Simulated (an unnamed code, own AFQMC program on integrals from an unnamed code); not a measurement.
# B₂H₂ (triplet): AFQMC on the coupled-cluster ladder, 6-31G

How near does AFQMC come to the top of the ladder for B₂H₂ (triplet)?

The runs use the unnamed code, Gaussian basis, and an in-house AFQMC program on its integrals; all values are calculated; 6-31G, frozen cores.

Plan: Full CI; PBE (unrestricted); r2SCAN (unrestricted); PBE0 (unrestricted); B3LYP (unrestricted); wB97M-V (unrestricted); B2PLYP (unrestricted); CCSD(T) on UHF; Full CI; Full CI (quintet); CCSDT(Q) on UHF; Phaseless AFQMC, CISD trial on UHF; Phaseless AFQMC, single-determinant trial on UHF; Phaseless AFQMC, first-order trial on UHF.

3 further runs of the same task are left out: 3 that didn't finish.

## 1. The geometry

The geometry is a PBE0/def2-TZVP stationary point (not a proven minimum) of the parent state, kept for this charge and spin.

4 atoms, charge 0, spin multiplicity 3.

Atoms are counted from 1 here; the program's logs count them from 0.

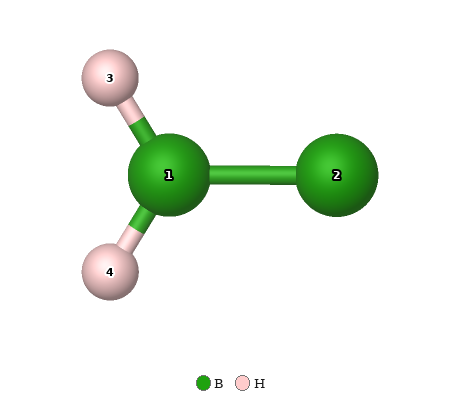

The structure; boron green, hydrogen pink; atoms are numbered from 1 in the order of the file.

## 2. Full CI

in.yaml

```yaml
crystal:
  periodic: [false, false, false]
  atoms:
    - {symbol: B, position_ang: [0.000000, 0.000000, 0.752901]}
    - {symbol: B, position_ang: [0.000000, 0.000000, -1.009563]}
    - {symbol: H, position_ang: [0.000000, 1.023985, 1.376457]}
    - {symbol: H, position_ang: [0.000000, -1.023985, 1.376457]}
basis:
  gaussian: {orbitals: 6-31G}
magnetization: {spin_polarized: false, initial_magnetization: 2}
correlation: {method: fci, electrons: outside_noble_gas}
```

Command:

```bash
> dft run in.yaml --threads 1 --pin off --events-out ev --progress --plain --max-ram 1382MiB
```

Standard output:

```text
Functional definition: HF
  name "HF"
  cite "Fock, Z. Phys. 61, 126 (1930) doi:10.1007/BF01340294"
  parent pbe
  exchange = exact_x
  correlation = 0
505 factors; integrals over basis functions are off by at most 1.6e-7 eV
mean field evaluation 1: about -1368.6321 eV, gradient 1.1e1 eV
mean field evaluation 2: about -1368.6317 eV, gradient 1.1e1 eV
mean field evaluation 4: about -1370.1233 eV, gradient 2.5e0 eV
mean field evaluation 8: about -1370.4483 eV, gradient 3.2e-2 eV
mean field evaluation 16: about -1370.4478 eV, gradient 1.9e-1 eV
mean field -1370.44808100 eV, -50.3630380539 hartree, gradient 1.6e-6 eV, S^2 2.000000; 4 other end points of the search recorded, 0 dependent functions left out
mean field evaluation 32: about -1368.5466 eV, gradient 1.0e1 eV
mean field evaluation 64: about -1369.5044 eV, gradient 2.3e-4 eV
2 core orbitals not correlated: weight in the atoms' cores, before any rotation towards them, 1.000 or more for the frozen orbitals, at most 0.000 for the correlated occupied ones
reference -1370.44808100 eV, -50.3630380539 hartree; 5, 3 occupied and 15, 17 virtual orbitals, 505 factors
state -1373.32600588 eV, -50.4687998424 hartree
Total energy: -1373.32600588 eV, -50.4687998424 hartree
```

It took 45 s on 1 thread of Arm Neoverse V1, shared host; peak memory 0.63 GiB.

From the report: 5,855,680 determinants, symmetry B1.

## 3. PBE (unrestricted)

in.yaml, as its differences from that of step 2:

```diff
@@ -9,3 +9,4 @@
   gaussian: {orbitals: 6-31G}
-magnetization: {spin_polarized: false, initial_magnetization: 2}
-correlation: {method: fci, electrons: outside_noble_gas}
+magnetization: {spin_polarized: true, initial_magnetization: 2}
+hamiltonian: {xc: {name: PBE}}
+output: {orbitals: {seedname: orbitals}}
```

The command is unchanged.

Standard output:

```text
Functional definition: PBE
  name "PBE"
  cite "Perdew, Burke & Ernzerhof, Phys. Rev. Lett. 77, 3865 (1996) doi:10.1103/PhysRevLett.77.3865"
  parent pbe
  parameter kappa = 0.804
  parameter beta = 0.06672455060314922
  exchange = pbe_x(kappa = kappa, mu = beta*pi^2/3)
  correlation = pbe_c(beta = beta)
316 factors; integrals over basis functions are off by at most 2.6e-4 eV
mean field evaluation 1: about -1374.3848 eV, gradient 1.8e1 eV
mean field evaluation 2: about -1352.4088 eV, gradient 5.3e1 eV
mean field evaluation 4: about -1377.1207 eV, gradient 2.1e0 eV
mean field evaluation 8: about -1377.1545 eV, gradient 2.4e-2 eV
mean field evaluation 16: about -1375.3530 eV, gradient 5.0e0 eV
mean field -1377.15451280 eV, -50.6094948766 hartree, gradient 3.4e-5 eV, S^2 2.002629; 0 other end points of the search recorded, 0 dependent functions left out
reference -1377.15453994 eV, -50.6094958741 hartree; 7, 5 occupied and 15, 17 virtual orbitals, 316 factors
Total energy: -1377.15453994 eV, -50.6094958741 hartree
```

Wall time 0.45 s (1 thread of Arm Neoverse V1, shared host).

From the report: ⟨S²⟩ of the determinant 2.003 (pure triplet: 2.00).

## 4. r2SCAN (unrestricted)

in.yaml, as its differences from that of step 3:

```diff
@@ -10,3 +10,2 @@
 magnetization: {spin_polarized: true, initial_magnetization: 2}
-hamiltonian: {xc: {name: PBE}}
-output: {orbitals: {seedname: orbitals}}
+hamiltonian: {xc: {name: r2SCAN}}
```

Same command.

Standard output:

```text
Functional definition: r2SCAN
  name "r2SCAN"
  cite "Furness, Kaplan, Ning, Perdew & Sun, J. Phys. Chem. Lett. 11, 8208 (2020) doi:10.1021/acs.jpclett.0c02405"
  cite "Furness, Kaplan, Ning, Perdew & Sun, J. Phys. Chem. Lett. 11, 9248 (2020) doi:10.1021/acs.jpclett.0c03077"
  parent r2scan
  parameter k0 = 0.174
  parameter k1 = 0.065
  parameter a1 = 4.9479
  exchange = r2scan_x(k0 = k0, k1 = k1, a1 = a1)
  correlation = r2scan_c
316 factors; integrals over basis functions are off by at most 2.6e-4 eV
mean field evaluation 1: about -1376.4546 eV, gradient 1.6e1 eV
mean field evaluation 2: about -1367.8267 eV, gradient 3.5e1 eV
mean field evaluation 4: about -1378.6883 eV, gradient 1.3e0 eV
mean field evaluation 8: about -1378.6961 eV, gradient 1.2e-2 eV
mean field -1378.69610299 eV, -50.6661472712 hartree, gradient 8.7e-5 eV, S^2 2.003742; 0 other end points of the search recorded, 0 dependent functions left out
reference -1378.69610987 eV, -50.6661475240 hartree; 7, 5 occupied and 15, 17 virtual orbitals, 316 factors
Total energy: -1378.69610987 eV, -50.6661475240 hartree
```

Run time: 1.1 s. Hardware: 1 thread of Arm Neoverse V1, shared host.

From the report: ⟨S²⟩ of the determinant 2.004 (pure triplet: 2.00).

## 5. PBE0 (unrestricted)

in.yaml, as its differences from that of step 4:

```diff
@@ -10,2 +10,3 @@
 magnetization: {spin_polarized: true, initial_magnetization: 2}
-hamiltonian: {xc: {name: r2SCAN}}
+hamiltonian: {xc: {name: PBE0}}
+output: {orbitals: {seedname: orbitals}}
```

The command is unchanged.

Standard output:

```text
Functional definition: PBE0
  name "PBE0"
  cite "Adamo & Barone, J. Chem. Phys. 110, 6158 (1999) doi:10.1063/1.478522"
  cite "Perdew, Burke & Ernzerhof, Phys. Rev. Lett. 77, 3865 (1996) doi:10.1103/PhysRevLett.77.3865"
  parent pbe
  parameter a = 0.25
  parameter kappa = 0.804
  parameter beta = 0.06672455060314922
  exchange = (1 - a)*pbe_x(kappa = kappa, mu = beta*pi^2/3) + a*exact_x
  correlation = pbe_c(beta = beta)
316 factors; integrals over basis functions are off by at most 2.6e-4 eV
mean field evaluation 1: about -1375.6944 eV, gradient 1.4e1 eV
mean field evaluation 2: about -1374.1964 eV, gradient 1.9e1 eV
mean field evaluation 4: about -1377.5317 eV, gradient 6.5e-1 eV
mean field evaluation 8: about -1377.5331 eV, gradient 1.1e-2 eV
mean field evaluation 16: about -1376.7237 eV, gradient 3.6e0 eV
mean field -1377.53305731 eV, -50.6234061309 hartree, gradient 1.4e-5 eV, S^2 2.002422; 2 other end points of the search recorded, 0 dependent functions left out
reference -1377.53307759 eV, -50.6234068759 hartree; 7, 5 occupied and 15, 17 virtual orbitals, 316 factors
Total energy: -1377.53307759 eV, -50.6234068759 hartree
```

It took 0.54 s on 1 thread of Arm Neoverse V1, shared host.

From the report: ⟨S²⟩ of the determinant 2.002 (pure triplet: 2.00).

## 6. B3LYP (unrestricted)

in.yaml, as its differences from that of step 5:

```diff
@@ -10,3 +10,2 @@
 magnetization: {spin_polarized: true, initial_magnetization: 2}
-hamiltonian: {xc: {name: PBE0}}
-output: {orbitals: {seedname: orbitals}}
+hamiltonian: {xc: {name: B3LYP}}
```

Same command.

Standard output:

```text
Functional definition: B3LYP
  name "B3LYP"
  cite "Stephens, Devlin, Chabalowski & Frisch, J. Phys. Chem. 98, 11623 (1994) doi:10.1021/j100096a001"
  cite "Becke, Phys. Rev. A 38, 3098 (1988) doi:10.1103/PhysRevA.38.3098"
  cite "Lee, Yang & Parr, Phys. Rev. B 37, 785 (1988) doi:10.1103/PhysRevB.37.785"
  cite "Vosko, Wilk & Nusair, Can. J. Phys. 58, 1200 (1980) doi:10.1139/p80-159"
  parameter a0 = 0.2
  parameter ax = 0.72
  parameter ac = 0.81
  exchange = (1 - a0 - ax)*slater_x + ax*b88_x + a0*exact_x
  correlation = (1 - ac)*vwn_rpa_c + ac*lyp_c
316 factors; integrals over basis functions are off by at most 2.6e-4 eV
mean field evaluation 1: about -1377.7996 eV, gradient 1.5e1 eV
mean field evaluation 2: about -1375.0046 eV, gradient 2.3e1 eV
mean field evaluation 4: about -1379.8770 eV, gradient 8.3e-1 eV
mean field evaluation 8: about -1379.8785 eV, gradient 7.8e-3 eV
mean field evaluation 16: about -1379.0428 eV, gradient 4.0e0 eV
mean field -1379.87846247 eV, -50.7095981806 hartree, gradient 5.5e-5 eV, S^2 2.001846; 1 other end points of the search recorded, 0 dependent functions left out
reference -1379.87865420 eV, -50.7096052267 hartree; 7, 5 occupied and 15, 17 virtual orbitals, 316 factors
Total energy: -1379.87865420 eV, -50.7096052267 hartree
```

It took 0.51 s on 1 thread of Arm Neoverse V1, shared host.

From the report: ⟨S²⟩ of the determinant 2.002 (pure triplet: 2.00).

## 7. wB97M-V (unrestricted)

in.yaml, as its differences from that of step 6:

```diff
@@ -10,2 +10,3 @@
 magnetization: {spin_polarized: true, initial_magnetization: 2}
-hamiltonian: {xc: {name: B3LYP}}
+hamiltonian: {xc: {name: wB97M-V}}
+output: {orbitals: {seedname: orbitals}}
```

The command is unchanged.

Standard output:

```text
Functional definition: wB97M-V
  name "wB97M-V"
  cite "Mardirossian & Head-Gordon, J. Chem. Phys. 144, 214110 (2016) doi:10.1063/1.4952647"
  cite "Becke, J. Chem. Phys. 107, 8554 (1997) doi:10.1063/1.475007"
  cite "Vydrov & Van Voorhis, J. Chem. Phys. 133, 244103 (2010) doi:10.1063/1.3521275"
  # Of w^i u^j: cxij and so on, Table III.
  parameter omega = 0.3/bohr
  parameter cx = 0.15
  parameter cx01 = 1.007
  parameter cx10 = 0.259
  parameter css00 = 0.443
  parameter css04 = -1.437
  parameter css10 = -4.535
  parameter css20 = -3.390
  parameter css43 = 4.278
  parameter cos00 = 1.000
  parameter cos10 = 1.358
  parameter cos20 = 2.924
  parameter cos21 = -8.812
  parameter cos60 = -1.390
  parameter cos61 = 9.142
  parameter b = 6.0
  parameter c = 0.01
  gx(w, u) = 1 - cx + cx01*u + cx10*w
  gss(w, u) = css00 + css04*u^4 + css10*w + css20*w^2 + css43*w^4*u^3
  gos(w, u) = cos00 + cos10*w + (cos20 + cos21*u)*w^2 + (cos60 + cos61*u)*w^6
  exchange = spin_sum(e_x_unif_sr(omega)*gx(b97_w, b97_u_x)) + cx*exact_x_sr(omega) + exact_x_lr(omega)
  correlation = spin_sum(e_c_pw_mod_same_spin*gss(b97_w, b97_u_same))
      + integral(e_c_pw_mod_opposite_spin*gos(b97_w_opposite, b97_u_opposite)) + vv10(b, c)
316 factors; integrals over basis functions are off by at most 2.6e-4 eV
104 factors; integrals over basis functions are off by at most 5.8e-6 eV
mean field evaluation 1: about -1377.2519 eV, gradient 1.0e1 eV
mean field evaluation 2: about -1378.0266 eV, gradient 6.8e0 eV
mean field evaluation 4: about -1378.4791 eV, gradient 6.2e-1 eV
mean field evaluation 8: about -1378.4962 eV, gradient 1.8e-2 eV
mean field evaluation 16: about -1377.7607 eV, gradient 2.9e0 eV
mean field -1378.49623847 eV, -50.6588023853 hartree, gradient 2.9e-5 eV, S^2 2.001685; 1 other end points of the search recorded, 0 dependent functions left out
reference -1378.49626388 eV, -50.6588033194 hartree; 7, 5 occupied and 15, 17 virtual orbitals, 316 factors
Total energy: -1378.49626388 eV, -50.6588033194 hartree
```

It took 2.1 s on 1 thread of Arm Neoverse V1, shared host.

From the report: ⟨S²⟩ of the determinant 2.002 (pure triplet: 2.00).

## 8. B2PLYP (unrestricted)

in.yaml, as its differences from that of step 7:

```diff
@@ -10,3 +10,3 @@
 magnetization: {spin_polarized: true, initial_magnetization: 2}
-hamiltonian: {xc: {name: wB97M-V}}
-output: {orbitals: {seedname: orbitals}}
+hamiltonian: {xc: {name: B2PLYP}}
+correlation: {electrons: outside_noble_gas}
```

Launched as before.

Standard output:

```text
Functional definition: B2PLYP
  name "B2PLYP"
  cite "Grimme, J. Chem. Phys. 124, 034108 (2006) doi:10.1063/1.2148954"
  cite "Becke, Phys. Rev. A 38, 3098 (1988) doi:10.1103/PhysRevA.38.3098"
  cite "Lee, Yang & Parr, Phys. Rev. B 37, 785 (1988) doi:10.1103/PhysRevB.37.785"
  parameter a = 0.53
  parameter c = 0.27
  exchange = (1 - a)*b88_x + a*exact_x
  correlation = (1 - c)*lyp_c + c*(mp2_os + mp2_ss)
316 factors; integrals over basis functions are off by at most 2.6e-4 eV
mean field evaluation 1: about -1375.0045 eV, gradient 1.2e1 eV
mean field evaluation 2: about -1375.0002 eV, gradient 1.2e1 eV
mean field evaluation 4: about -1376.4468 eV, gradient 1.3e0 eV
mean field evaluation 8: about -1376.5482 eV, gradient 9.1e-2 eV
mean field evaluation 16: about -1376.5485 eV, gradient 6.2e-6 eV
mean field -1376.54847276 eV, -50.5872233158 hartree, gradient 6.1e-6 eV, S^2 2.002250; 2 other end points of the search recorded, 0 dependent functions left out
2 core orbitals not correlated: weight in the atoms' cores, before any rotation towards them, 1.000 or more for the frozen orbitals, at most 0.000 for the correlated occupied ones
reference -1376.54859344 eV, -50.5872277508 hartree; 5, 3 occupied and 15, 17 virtual orbitals, 316 factors
second order -2.75265714 eV of doubles, -0.00000000 eV of singles
Total energy: -1377.29181087 eV, -50.6145404875 hartree
```

It took 0.63 s on 1 thread of Arm Neoverse V1, shared host.

From the report: ⟨S²⟩ of the determinant 2.002 (pure triplet: 2.00).

## 9. CCSD(T) on UHF

in.yaml, as its differences from that of step 8:

```diff
@@ -10,3 +10,2 @@
 magnetization: {spin_polarized: true, initial_magnetization: 2}
-hamiltonian: {xc: {name: B2PLYP}}
-correlation: {electrons: outside_noble_gas}
+correlation: {method: ccsd_t, electrons: outside_noble_gas, hamiltonian_folder: ham}
```

The command is unchanged.

Standard output:

```text
Functional definition: HF
  name "HF"
  cite "Fock, Z. Phys. 61, 126 (1930) doi:10.1007/BF01340294"
  parent pbe
  exchange = exact_x
  correlation = 0
316 factors; integrals over basis functions are off by at most 2.6e-4 eV
mean field evaluation 1: about -1368.5463 eV, gradient 1.0e1 eV
mean field evaluation 2: about -1368.5465 eV, gradient 1.0e1 eV
mean field evaluation 4: about -1370.0969 eV, gradient 2.2e0 eV
mean field evaluation 8: about -1370.4635 eV, gradient 1.4e-1 eV
mean field evaluation 16: about -1370.0975 eV, gradient 2.2e0 eV
mean field evaluation 32: about -1369.9836 eV, gradient 1.0e0 eV
mean field evaluation 64: about -1367.7071 eV, gradient 5.8e-1 eV
mean field evaluation 96: about -1367.7228 eV, gradient 4.6e-3 eV
mean field evaluation 128: about -1370.4641 eV, gradient 1.0e-3 eV
mean field -1370.46405667 eV, -50.3636251486 hartree, gradient 4.7e-6 eV, S^2 2.002205; 7 other end points of the search recorded, 0 dependent functions left out
determinant -1370.46405667 eV, -50.3636251486 hartree, with singles and doubles -1373.21684026 eV, -50.4647880799 hartree
determinant -1369.50441278 eV, -50.3283588864 hartree, with singles and doubles -1371.93233549 eV, -50.4175834002 hartree
determinant -1367.72280911 eV, -50.2628861591 hartree, with singles and doubles -1370.41081878 eV, -50.3616686925 hartree
2 core orbitals not correlated: weight in the atoms' cores, before any rotation towards them, 1.000 or more for the frozen orbitals, at most 0.000 for the correlated occupied ones
reference -1370.46405667 eV, -50.3636251486 hartree; 5, 3 occupied and 15, 17 virtual orbitals, 316 factors
second order -2.01596441 eV of doubles, -0.00000000 eV of singles
cycle   1  -2.75283535 eV  change   -5.2e-5 eV  update   8.1e-4
cycle   2  -2.75278149 eV  change    5.4e-5 eV  update   4.8e-4
cycle   3  -2.75271579 eV  change    6.6e-5 eV  update   1.4e-4
cycle   4  -2.75266621 eV  change    5.0e-5 eV  update   6.3e-5
cycle   5  -2.75274351 eV  change   -7.7e-5 eV  update   2.6e-5
cycle   6  -2.75278608 eV  change   -4.3e-5 eV  update   1.0e-5
cycle   7  -2.75279878 eV  change   -1.3e-5 eV  update   4.5e-6
cycle   8  -2.75279787 eV  change    9.1e-7 eV  update   1.5e-6
perturbative correction -0.07484556 eV, -0.0027505235 hartree
Total energy: -1373.29170009 eV, -50.4675391278 hartree
```

Run time: 0.57 s. Hardware: 1 thread of Arm Neoverse V1, shared host.

From the report: ⟨S²⟩ of the determinant 2.002 (pure triplet: 2.00); correlation -2.8276 eV; T1 0.036; largest double amplitude 0.09.

This run also writes the integrals to the folder ham.

## 10. Full CI

in.yaml

```yaml
hamiltonian:
  integrals:
    folder: ../ham
correlation: {method: fci}
```

Launched as before.

Standard output:

```text
Functional definition: HF
  name "HF"
  cite "Fock, Z. Phys. 61, 126 (1930) doi:10.1007/BF01340294"
  parent pbe
  exchange = exact_x
  correlation = 0
reference -1370.46405667 eV, -50.3636251486 hartree; 5, 3 occupied and 15, 17 virtual orbitals, 316 factors
state -1373.32611783 eV, -50.4688039562 hartree
Total energy: -1373.32611783 eV, -50.4688039562 hartree
```

Wall time 1.7 min (1 thread of Arm Neoverse V1, shared host); peak memory 0.6 GiB.

From the report: 4,419,008 determinants.

## 11. Full CI (quintet)

in.yaml

```yaml
crystal:
  periodic: [false, false, false]
  atoms:
    - {symbol: B, position_ang: [0.000000, 0.000000, 0.752901]}
    - {symbol: B, position_ang: [0.000000, 0.000000, -1.009563]}
    - {symbol: H, position_ang: [0.000000, 1.023985, 1.376457]}
    - {symbol: H, position_ang: [0.000000, -1.023985, 1.376457]}
basis:
  gaussian: {orbitals: 6-31G}
magnetization: {spin_polarized: false, initial_magnetization: 4}
correlation: {method: fci, electrons: outside_noble_gas}
```

The command is unchanged.

Standard output:

```text
Functional definition: HF
  name "HF"
  cite "Fock, Z. Phys. 61, 126 (1930) doi:10.1007/BF01340294"
  parent pbe
  exchange = exact_x
  correlation = 0
507 factors; integrals over basis functions are off by at most 1.6e-7 eV
mean field evaluation 1: about -1362.8105 eV, gradient 1.3e1 eV
mean field evaluation 2: about -1362.8131 eV, gradient 1.3e1 eV
mean field evaluation 4: about -1364.7693 eV, gradient 2.2e0 eV
mean field evaluation 8: about -1364.9003 eV, gradient 6.4e-4 eV
mean field evaluation 16: about -1364.9003 eV, gradient 1.1e-4 eV
mean field evaluation 32: about -1362.2205 eV, gradient 1.8e1 eV
mean field evaluation 64: about -1366.3955 eV, gradient 1.6e-6 eV
mean field -1366.39554357 eV, -50.2141100500 hartree, gradient 1.6e-6 eV, S^2 6.000000; 4 other end points of the search recorded, 0 dependent functions left out
mean field evaluation 96: about -1366.4182 eV, gradient 7.5e-2 eV
determinant -1366.39554357 eV, -50.2141100500 hartree, with singles and doubles -1368.60048619 eV, -50.2951401968 hartree
determinant -1364.90033708 eV, -50.1591622251 hartree, with singles and doubles -1367.62589246 eV, -50.2593245377 hartree
2 core orbitals not correlated: weight in the atoms' cores, before any rotation towards them, 1.000 or more for the frozen orbitals, at most 0.000 for the correlated occupied ones
reference -1366.39554357 eV, -50.2141100500 hartree; 6, 2 occupied and 14, 18 virtual orbitals, 507 factors
state -1368.67113540 eV, -50.2977365073 hartree
Total energy: -1368.67113540 eV, -50.2977365073 hartree
```

Run time: 31 s. Hardware: 1 thread of Arm Neoverse V1, shared host; peak memory 0.27 GiB.

From the report: 1,851,648 determinants, symmetry A2.

[end of part 1 of 2]
